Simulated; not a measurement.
## Run report: P, single-point calculation

System: P (P1, 4 atoms in the cell).
Method: DFT PBEsol, scalar-relativistic, plane waves, PAW, no spin polarisation.

The structure derives from a Materials Project entry. It belongs to a series of runs on one base structure; here: atom 1 (P) moved by (-0.100, +0.000) A along x and z. Figures and captions count atoms from 1; the log counts them from 0 in places.

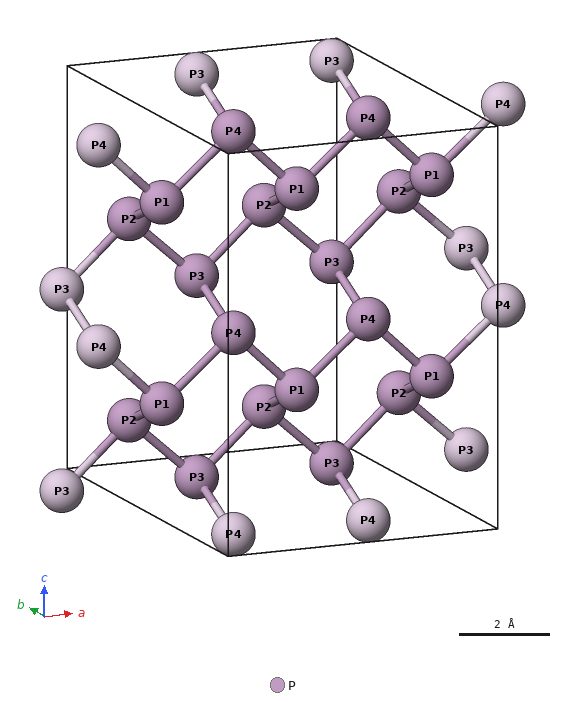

**Figure 1.** The input geometry (ball-and-stick view of the 2 × 2 repeat of the cell, with the vacuum cut short, seen slightly off an axis; neighbours outside the cell are drawn fainter; atoms are numbered from 1 in the order of the input). An atom can appear more than once, as a periodic image. Near neighbours in the periodic cell (some may lie outside the picture): P has 3 P at 2.13 to 2.27 Å.

**Key numbers**

| quantity | value |
| --- | --- |
| outcome | converged |
| space group (tolerance 0.01 Å) | P1 (1) |
| electrons treated | 20 |
| free energy | −2959.8389 eV |
| Fermi energy | −2.872 eV |
| gap on the k-point mesh | 0.87 eV |
| pressure | 0.02 GPa |
| largest force (length of the vector) | 1.278 eV/Å |
| hardware | 1 thread of Intel Xeon (Granite Rapids), 192 GiB of memory available, shared host |
| wall time | 13 s |
| peak memory | 0.6 GiB |

**Input**
```yaml
crystal:
  lattice:
    - [3.28372772, 0.0, 0.0]
    - [0.0, 34.85703099, 0.0]
    - [0.0, 0.0, 4.63208471]
  atoms:
    - { symbol: P, position: [-0.0304531948, 0.97026143, 0.59215072] }
    - { symbol: P, position: [0.0, 0.02973857, 0.40784928] }
    - { symbol: P, position: [0.5, 0.02973857, 0.09215072] }
    - { symbol: P, position: [0.5, 0.97026143, 0.90784928] }
basis:
  ecutwfc: 420
kpoints:
  mp_grid: { grid: [8, 1, 6] }
hamiltonian:
  xc: pbesol
scf:
  occupations: { method: gaussian, width: 0.05 }
output:
  forces: true
  stress: true
  eigenvalues: true
  write_density: true
  write_potential: true
  elf: true
  volumetric_format: npy
```

Launched with:
```bash
dft run input.yaml --threads 1 --pin off --max-ram 2560MiB --backend cpu --events-out ev --progress --plain --runs-dir out
```

**What the program printed**
```
Engine: dft, x86_64-unknown-linux-gnu
Pseudopotentials: kind: paw
Pseudopotential: P, paw, valence charge 5, recommended cutoff 420 eV (normal), P.paw
Functional definition: PBEsol
  exchange = pbesol_x
  correlation = pbesol_c
Crystal: 4 atoms, lattice volume = 530.193 Å³
Basis set: ecut = 420 eV, 10485 PW (Γ), exchange–correlation on 48×480×64 points (8 copies of the dense FFT grid, shifted against one another)
Bands: 14, of which v1, the nominal top of the filled ones, is band 10 counted from 1 (9 counted from 0)
Symmetry: 1 space group operations
Space group: P1 (ITA 1), of the structure as read, at distance tolerance 8.1e-5 Å
k-points: 26 of 48 (time reversal used)
Non-local potential: P, projectors of the file, l = 0: 2, l = 1: 2, l = 2: 2
PAW form: soft (Blöchl's): semilocal exchange-correlation on the pseudo side does not see the compensation charge
PAW frozen core: P, regenerated for the run's functional, and the local potential with it (the file was generated under x = pbe(κ = 0.804, μ = 0.2195149727645171), c = pbe(β = 0.06672455060314922))
PAW one-centre angular grid: P, 110 points (default); XC on 64 Gauss nodes
Initial density: superposition of atomic densities (neutral atoms: chi_scale 0, normalization atom), corrected by the library's trained network
Initial wavefunctions: pseudopotential atomic-orbital guess
Functional: x = pbesol(κ = 0.804, μ = 0.12345679012345678), c = pbesol(β = 0.046)
SCF iter   1: F=—  HF=-2959.840948 eV  |F-HF|=—  |Δ(HF+E_count)|=         —  Δρ=1.29e-3  dr2=1.23e-2  ethr=1.77e-3  ⟨swp⟩=11.8  Hψ=3538  notcnv=0
preconditioner: auto → Resta (q_TF=auto, 1.580 Å⁻¹)  ε∞=1.7  [insulator: Δε(μ)=0.854 eV  Ē_g=8.814 eV  σ=0.050 eV  W_gap=1.00  n_scr=34 (ndim 8)  ℏωp=7.2 eV  f_vac=0.805  D(μ)=0.00/eV (n_scr^D=0)  ε∞_Penn≈1.7  vacuum switching on, ρ_ref=5.6e-3 e/Å³]
SCF iter   2: F=—  HF=-2959.838859 eV  |F-HF|=—  |Δ(HF+E_count)|=   2.09e-3  Δρ=5.70e-4  dr2=1.72e-3  ethr=6.17e-5  ⟨swp⟩=2.6  Hψ=899  notcnv=0
SCF iter   3: F=—  HF=-2959.838900 eV  |F-HF|=—  |Δ(HF+E_count)|=   4.15e-5  Δρ=1.52e-4  dr2=2.07e-4  ethr=8.59e-6  ⟨swp⟩=2.5  Hψ=616  notcnv=0
SCF iter   4: F=—  HF=-2959.838906 eV  |F-HF|=—  |Δ(HF+E_count)|=   5.90e-6  Δρ=5.14e-5  dr2=2.88e-5  ethr=1.03e-6  ⟨swp⟩=2.3  Hψ=603  notcnv=0
SCF iter   5: F=—  HF=-2959.838946 eV  |F-HF|=—  |Δ(HF+E_count)|=   3.96e-5  Δρ=3.19e-5  dr2=4.63e-5  ethr=1.44e-7  ⟨swp⟩=3.0  Hψ=654  notcnv=0
SCF iter   6: F=—  HF=-2959.838942 eV  |F-HF|=—  |Δ(HF+E_count)|=   4.24e-6  Δρ=1.08e-5  dr2=1.42e-6  ethr=1.44e-7  ⟨swp⟩=2.0  Hψ=437  notcnv=0
SCF iter   7: F=-2959.838942 eV  HF=-2959.838942 eV  |F-HF|=3.93e-8  |Δ(HF+E_count)|=   3.87e-7  Δρ=2.26e-6  dr2=4.24e-8  ethr=5.00e-10  ⟨swp⟩=13.6  Hψ=3920  notcnv=0
SCF 1 converged in 7 iterations: F = -2959.838942 eV  dr2 = 4.24e-8
  greatest PAW one-centre occupation: 0.806 electrons in one spin orbital (limit 2), on the P atom at site 3 (counted from 0), in its partial waves of l = 0
SCF converged after 7 iterations
Free energy (F): -2959.838942 eV
Harris-Foulkes:  -2959.838942 eV  (|F-HF|=3.93e-8)
Internal energy: -2959.838942 eV  (E = F + TS)
E sigma→0 (E₀):  -2959.838942 eV
Fermi energy:    -2.872297 eV
--- Per-component energies (eV) ---
  E_band       = -191.290654
  E_kinetic    = 280.233812
  E_local      = -11041.347780  (includes V_loc(G=0)·N_el)
  E_nonlocal   = 136.558797
  E_hartree    = 5352.476529
  E_xc         = -242.788549
  E_vxc        = -241.060211  (∫ρ·V_xc dr)
  E_paw        = -2216.533855  (= ΣΔE_a)
  E_vpaw       = -30.630854  (= ΣTr[D̂ρ^β])
  E_aug_tail   = 0.000013  (compensation charges beyond the density's cutoff)
  E_ewald      = 4771.377707
  E_core_change = 0.184384  (= ΣΔE_core)
  E_smearing   = -0.000000  (= −TS)
  E_closure    = -0.000000  (closes the sum)
  Σ components = -2959.838942   (vs F -2959.838942, Δ=0.00e0)
--- Forces (eV/Å), atoms counted from 1 ---
  atom   1  P      1.20025614    -0.06320649    -0.43442492
  atom   2  P     -0.11218920     0.05707388     0.26431590
  atom   3  P     -0.08451530     0.06320209    -0.25492114
  atom   4  P     -1.00355196    -0.05711691     0.42502773
  max |Σ_I F_I| component: 4.74e-5 eV/Å
--- Stress (GPa, compression-positive) ---
       -0.080927      -0.123235      -0.435530
       -0.123235       0.075332       0.005887
       -0.435531       0.005887       0.058383
  P = ⅓ Tr σ = 0.0176 GPa (0.176 kbar)
--- Band table (eV; the first three rows and the last of 26) ---
  k-point 0: bands = ["-18.5003", "-16.0121", "-12.6020", "-9.1487", "-7.9612", "-7.9532", "-6.7809", "-5.2649", "-4.8975", "-3.3054", "-2.4392", "-1.9516", "-0.8697", "0.0797"]
  k-point 1: bands = ["-18.3677", "-16.2103", "-12.6048", "-9.8018", "-7.6195", "-7.4257", "-6.6753", "-5.3156", "-4.4427", "-4.1441", "-1.8724", "-1.6524", "-1.1122", "0.0149"]
  k-point 2: bands = ["-17.9848", "-16.7426", "-12.3877", "-10.8648", "-7.0417", "-6.4396", "-6.1303", "-5.5759", "-5.2625", "-3.8997", "-1.6145", "-1.4672", "-0.6334", "0.0613"]
  k-point 25: bands = ["-15.4319", "-15.1549", "-13.5579", "-13.0703", "-8.5254", "-8.3377", "-7.9508", "-7.8154", "-4.4097", "-4.3839", "-1.1975", "-0.8842", "0.2651", "0.5139"]
```

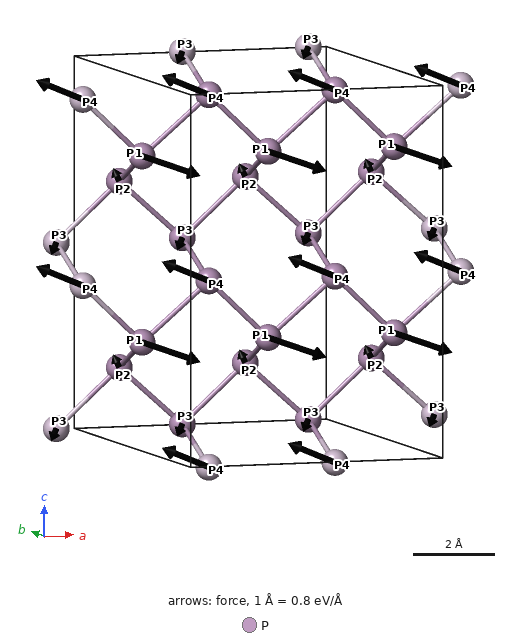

**Figure 2.** Forces on the atoms as black arrows (ball-and-stick view of the 2 × 2 repeat of the cell, with the vacuum cut short, seen slightly off an axis; neighbours outside the cell are drawn fainter; atoms are numbered from 1 in the order of the input). The largest act on P1 (1.28 eV/Å); P4 (1.09 eV/Å). The geometry is not a stationary point of this energy.

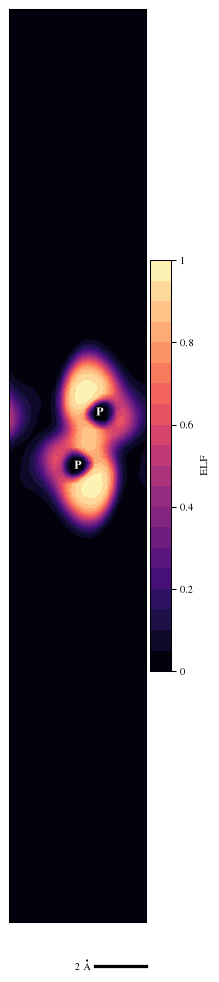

**Figure 3.** ELF on the (100) plane of the conventional cell. The section cuts through P sites. P–P (2.24 Å): the ELF peaks at about 0.90 between the atoms, which marks localised, shared-pair bonding. In a PAW calculation such maps are meaningful between the atoms, not at the nuclei.

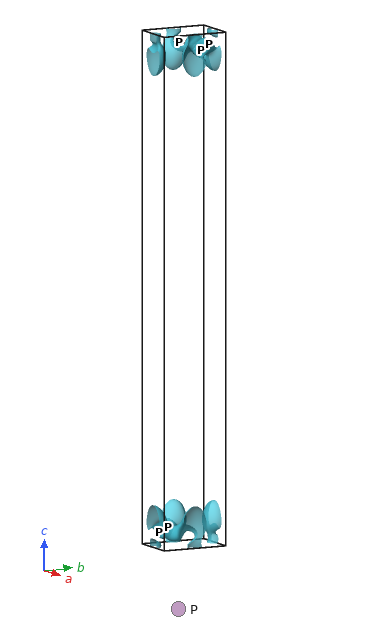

**Figure 4.** Isosurface of the ELF at 0.75 (cyan), seen at an oblique angle. Only the valence region is drawn (cores and ρ < 0.01 e/Å³ removed). Sticks mark near contacts. The outline is the cell set on symmetry axes. Profiles from the grid: P–P (2.13 Å): the ELF peaks at about 0.90 between the atoms, which marks localised, shared-pair bonding.
